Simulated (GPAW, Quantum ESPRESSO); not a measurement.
# The Cu K edge of CuI beside the emission into the same level

Marshite (CuI) (space group F4̄3m, No. 216); a = 6.063 Å. The absorbing Cu atom has four I at 2.63 Å as nearest neighbours. The Cu K edge was computed with LDA in GPAW, from dipole transitions into the empty bands. The core level stays filled, so the final states are those of the ground state. The lines are broadened by a Gaussian of 1.55 eV full width that widens to 3.5 eV at 25 eV.

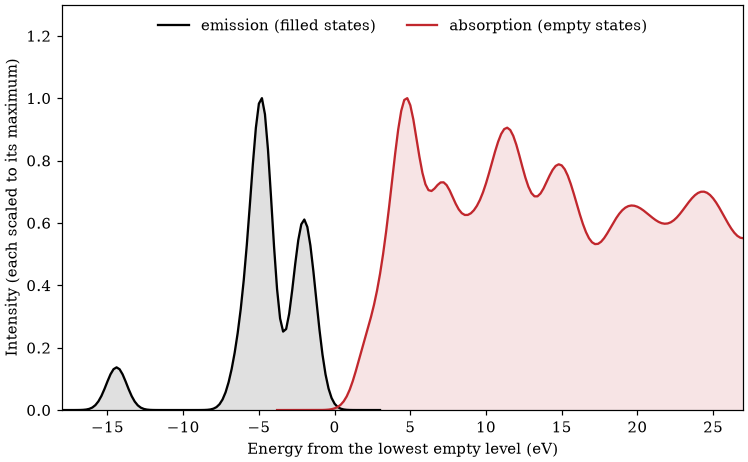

The emission is strongest 4.8 eV below the lowest empty level, the absorption 4.7 eV above it. Between them lies the band gap, 1.0 eV on the mesh used (too small, as usual with LDA). Both parts show the p character at the Cu atom: emission that of the filled bands, absorption that of the empty ones. Such bands belong to the neighbours as well. The missing core hole would change the absorption, in the first few eV most of all.

What the underlying runs cost (LDA, CuI, 2 atoms), all on 4 MPI ranks of Arm Neoverse V1, shared host:

| program | run | k-mesh | cutoff | spectrum's k-mesh | empty bands | wall time |
| --- | --- | --- | --- | --- | --- | --- |
| Quantum ESPRESSO's pw.x | SCF | 8×8×8 | 61 Ry | – | – | 8.2 s |
| GPAW | core-level spectrum | 7×7×7 | 500 eV | 6×6×6 | 36 | – |

[This study's Quantum ESPRESSO runs used version 7.5.]
